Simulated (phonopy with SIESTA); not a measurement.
# TiTe₂: zone-centre modes as displacements

TiTe₂ in the trigonal space group P3̄m1. Drawn is one of the zone-centre modes. The arrows give direction and relative size of each atom's displacement. Modes computed with LDA in SIESTA and phonopy from the forces in 1 × 1 × 1 supercells with displaced atoms.

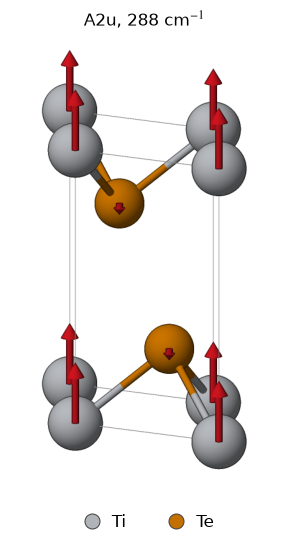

The A2u mode at 288 cm⁻¹: Ti has 84 % of the kinetic energy.

Run time: 2.6 min on 4 threads of Intel Xeon Platinum 8375C at 2.90GHz (Ice Lake), shared host (SIESTA, forces on displaced supercells, LDA, TiTe2, 3 atoms, k-mesh 15×15×8, basis DZP, supercell 1×1×1).
